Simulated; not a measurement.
# LiTaO₃ splits light in two

LiTaO₃ (space group R3c, No. 161); a = 5.154 Å and c = 13.783 Å. The run used LDA, for independent particles, on a mesh of 6 × 6 × 6 k-points.

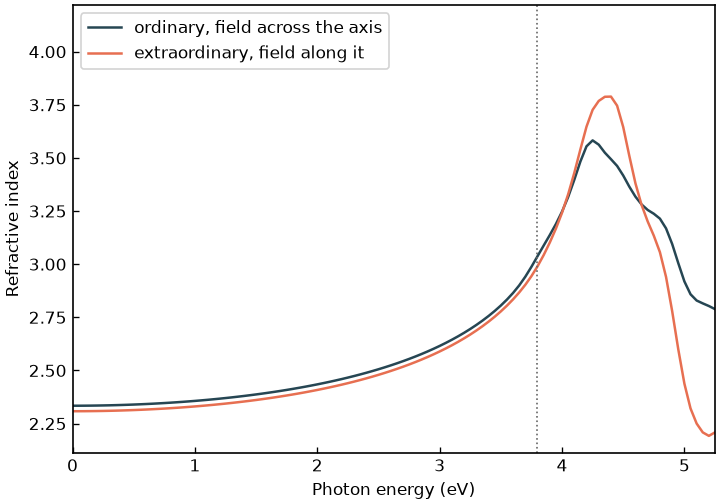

```
photon energy (eV)  ordinary  extraordinary  difference
                 0     2.334          2.308      −0.026
                 1     2.357          2.331      −0.026
                 2     2.435          2.408      −0.027
                 3     2.615          2.589      −0.026
```

In this calculation the crystal is optically negative below the gap: light polarised along the optic axis sees the lower index, and the difference far below the gap is −0.026. At 3.7 eV, just below the smallest vertical gap on the mesh of 3.80 eV, it is −0.038. The dotted line marks that gap. The run leaves out local fields, which act differently on the two directions, so the difference may come out otherwise with them.

Small bumps, above all near the onset, can be left over from the k-mesh. Excitons, which would raise the index near the gap, are left out. LDA as a rule gives too small a gap, and with it too large a refractive index. Spin–orbit coupling, sizeable for Ta, isn't included.

Measured cost: 32 s on 4 threads of Intel Xeon Platinum 8488C (Sapphire Rapids), shared host (SCF and optical response, LDA, LiTaO3, 10 atoms, k-mesh 5×5×5, cutoff 420 eV, dense mesh 6×6×6).
